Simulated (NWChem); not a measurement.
# NCO (SMILES [N]=C=O) at UBOP-D3(0)/x2c-SVPall-2c (DKH2)

Aim: the electrostatic solvation energy at fixed shape (COSMO-KS, nitromethane) of NCO at UBOP-D3(0)/x2c-SVPall-2c (DKH2), from 2 runs. 

The results are computed with NWChem 7.3.0.

1 further run of the same task is left out (it didn't finish).

**What was measured.**

From NIST CCCBDB, for the gas: dipole moment 0.64 D.

How close the calculation comes is told below.

## (1) The system as given

The species is NCO (3 atoms), meant as a doublet with charge 0. As SMILES, `[N]=C=O`. The coordinates come from a PBE0-D4/def2-TZVP relaxation.

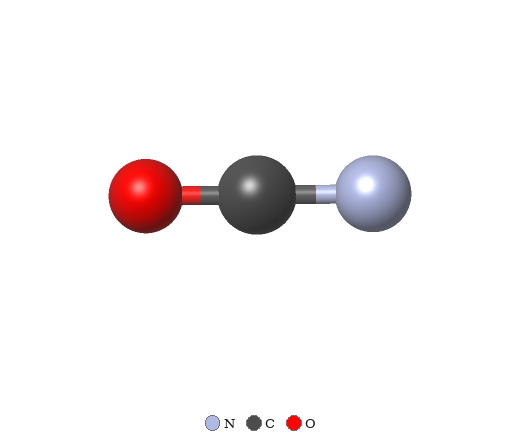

The structure, seen from a chosen angle (nitrogen light blue, carbon dark grey, oxygen red).

## (2) A single-point energy at UBOP-D3(0)/x2c-SVPall-2c (DKH2)

Contents of sp.xyz:

```xyz
3
CNO energy
N      0.968200     0.423100     0.579200
C     -0.013800    -0.006000    -0.008300
O     -0.954400    -0.417100    -0.571000
```

Contents of run.py:

```python
from ase.io import read
from ase.calculators.nwchem import NWChem

molecule = read('sp.xyz')

calc = NWChem(
    label='sp',
    theory='dft',
    memory='2200 mb',
    basis='x2c-SVPall-2c',
    basispar='spherical bse',
    relativistic={'douglas-kroll': 'dkh'},
    dft={'xc': 'bop', 'mult': '2', 'disp': 'vdw 3', 'grid': 'fine', 'convergence': 'energy 1e-06', 'direct': None, 'iterations': '100', 'mulliken': None},
    task='energy',
)
molecule.calc = calc

e = molecule.get_potential_energy()
print(f"E = {e:.6f} eV")
```

On the command line:

```
export ASE_NWCHEM_COMMAND="nwchem PREFIX.nwi > PREFIX.nwo"
python run.py
```

Log:

```text
E = -4569.938101 eV
```

The calculator wrote sp.nwi:

```
title "sp"

permanent_dir sp

scratch_dir sp

start sp

geometry units angstrom nocenter noautosym noautoz
  N  9.6819999999999995e-01 4.2309999999999998e-01 5.7920000000000005e-01
  C  -1.3800000000000000e-02 -6.0000000000000001e-03 -8.3000000000000001e-03
  O  -9.5440000000000003e-01 -4.1710000000000003e-01 -5.7099999999999995e-01
end

memory 2200 mb

basis spherical bse noprint
   * library x2c-SVPall-2c
end

relativistic
  douglas-kroll dkh
end
dft
  xc bop
  mult 2
  disp vdw 3
  grid fine
  convergence energy 1e-06
  direct
  iterations 100
  mulliken
end

task dft energy
```

sp.nwo:

```text
Northwest Computational Chemistry Package (NWChem) 7.3.0
             --------------------------------------------------------

           Job information
           ---------------

    nwchem branch   = 7.3.0
    use scalapack   = T
    input           = sp.nwi
    prefix          = sp.
    data base       = sp/sp.db
    status          = startup
    nproc           =        1

           Memory information
           ------------------

    heap     =     72089598 doubles =      550.0 Mbytes
    stack    =     72089595 doubles =      550.0 Mbytes
    global   =    144179200 doubles =     1100.0 Mbytes (distinct from heap & stack)
    total    =    288358393 doubles =     2200.0 Mbytes
    verify   = yes
    hardfail = no

           Directory information
           ---------------------

  0 permanent = sp
  0 scratch   = sp

                                NWChem Input Module
                                -------------------

                                        sp
                                        --

 Scaling coordinates for geometry "geometry" by  1.889725989
 (inverse scale =  0.529177249)

                             Geometry "geometry" -> ""
                             -------------------------

 Output coordinates in angstroms (scale by  1.889725989 to convert to a.u.)

[... 15 lines left out ...]
            Nuclear Dipole moment (a.u.)
[... 70 lines left out ...]
          Convergence on density requested:  1.00D-05
[... 20 lines left out ...]
          Spatial weights used:  Erf1
[... 3 lines left out ...]
          Convergence aids based upon iterative change in
[... 88 lines left out ...]
         Total DFT energy =     -167.942128982047
[... 1 line left out ...]
           Coulomb energy =      131.878642331934
[... 1 line left out ...]
 Nuclear repulsion energy =       52.268884242112
[... 306 lines left out ...]
                     DFT Final Beta Molecular Orbital Analysis
[... 345 lines left out ...]
   alpha     11     12     13     14     15     16     17     18     19     20
    beta     10     13     12     14     15     16     17     18     19     22
 overlap   1.000  0.995  1.000  1.000  1.000  0.999  1.000  1.000  1.000  0.998

   alpha     21     22     23     24     25     26     27     28     29     30
    beta     20     21     23     25     24     26     27     28     29     30
 overlap   1.000  1.000  1.000  0.999  1.000  1.000  1.000  1.000  1.000  0.997

   alpha     31     32     33     34     35     36     37     38     39     40
    beta     31     32     33     35     34     37     36     38     39     41
 overlap   0.997  1.000  0.999  1.000  1.000  0.993  1.000  0.992  1.000  1.000

   alpha     41     42
    beta     40     42
 overlap   1.000  1.000

     --------------------------
     Expectation value of S2:
     --------------------------
      <S2> =      0.7548 (Exact =     0.7500)

 center of mass
 --------------
 x =  -0.08429347 y =  -0.03684144 z =  -0.05049030

 moments of inertia (a.u.)
 ------------------
          54.127948397151         -43.095683168322         -58.996151813739
         -43.095683168322         133.908765713834         -25.782085090118
         -58.996151813739         -25.782085090118         117.447564761483

     Multipole analysis of the density
     ---------------------------------

     L   x y z        total         alpha         beta         nuclear
     -   - - -        -----         -----         ----         -------
     0   0 0 0     -0.000000    -11.000000    -10.000000     21.000000

     1   1 0 0     -0.261186      0.455064      1.061226     -1.777476
[... 8 lines of this table left out ...]
     2   0 0 2    -11.818561    -15.742973    -13.777532     17.701944

 Task  times  cpu:       10.2s     wall:       10.2s
 Total times  cpu:       10.3s     wall:       10.3s
```

Run time: 12 s. Hardware: 1 thread of Intel Xeon 6975P-C (Granite Rapids), shared host; peak memory 0.11 GiB.

## (3) The energy at UBOP-D3(0)/x2c-SVPall-2c (DKH2, COSMO-KS nitromethane)

Contents of m1.nw:

```
start m1
title "CNO BOP"
memory 2200 mb
charge 0

geometry units angstroms noautosym nocenter noautoz
  N      0.968200     0.423100     0.579200
  C     -0.013800    -0.006000    -0.008300
  O     -0.954400    -0.417100    -0.571000
end

basis spherical bse
  N library x2c-SVPall-2c
  C library x2c-SVPall-2c
  O library x2c-SVPall-2c
end

relativistic
  douglas-kroll dkh
end

cosmo
  dielec 36.562
  do_cosmo_ks true
end

dft
  xc bop
  mult 2
  disp vdw 3
  grid fine
  convergence energy 1e-06
  direct
  maxiter 100
  mulliken
end

task dft energy
```

On the command line:

```
nwchem m1.nw > m1.out
```

Log:

```text
[...]
          Wavefunction type:  spin polarized.
          No. of atoms     :     3
          No. of electrons :    21
[...]
          Charge           :     0
          Spin multiplicity:     2
[...]
          AO basis - number of functions:    42
[...]
              XC Information
              --------------
                          BOP Method XC Functional
                    Becke 1988 Exchange Functional  1.000
                  OP_Becke88 Correlation Potential  1.000
[...]
 d= 0,ls=0.0,diis     1   -167.8532960229 -2.20D+02  1.50D-02  1.76D-01     1.4
[...]
 d= 0,ls=0.5,diis     6   -167.9458295514 -2.36D-07  9.00D-06  8.48D-08    14.9
[...]
         Total DFT energy =     -167.945829643718
      One electron energy =     -331.148296347382
           Coulomb energy =      131.835988682367
    Exchange-Corr. energy =      -20.792171595837
 Nuclear repulsion energy =       52.268884242113
    Dispersion correction =       -0.000757871454
[...]
      Total Density - Mulliken Population Analysis
     ---------------------------------------------
    Atom       Charge   Shell Charges
 -----------   ------   -------------------------------------------------------
    1 N    7     7.08   1.99  1.11  0.59  2.19  1.17  0.03
    2 C    6     5.91   1.99  0.94  0.09  2.05  0.73  0.10
    3 O    8     8.01   1.99  1.14  0.58  2.81  1.47  0.02
[...]
      <S2> =      0.7549 (Exact =     0.7500)
[...]
```

Wall time 17 s (1 thread of Intel Xeon 6975P-C (Granite Rapids), shared host); peak memory 0.11 GiB.

## (4) Results

Level: UBOP-D3(0)/x2c-SVPall-2c (DKH2).

```
                                                  quantity          value
                                   gas phase: total energy  -167.94213 Eh
                                  gas phase: dipole moment         0.83 D
             gas phase: HOMO energy (highest over α and β)       -7.18 eV
              gas phase: LUMO energy (lowest over α and β)       -6.85 eV
                              gas phase: dispersion energy   -1.99 kJ/mol
                                           gas phase: ⟨S²⟩          0.755
                      COSMO-KS, nitromethane: total energy  -167.94583 Eh
                     COSMO-KS, nitromethane: dipole moment         1.05 D
COSMO-KS, nitromethane: HOMO energy (highest over α and β)       -7.12 eV
 COSMO-KS, nitromethane: LUMO energy (lowest over α and β)       -6.76 eV
                 COSMO-KS, nitromethane: dispersion energy   -1.99 kJ/mol
        COSMO-KS, nitromethane: solvent term in the energy    -9.7 kJ/mol
                              COSMO-KS, nitromethane: ⟨S²⟩          0.755
          energy change from gas to solvent at fixed shape      -0.101 eV
```

What this shows: The solvent model (COSMO-KS, nitromethane) lowers the energy by 0.10 eV (−9.7 kJ/mol) at the same shape. It holds the electrostatic part alone, without cavity or dispersion terms. At UBOP-D3(0)/x2c-SVPall-2c: The measured dipole moment is 0.64 D (NIST CCCBDB); the computed value is 0.19 D (29 %) too high.
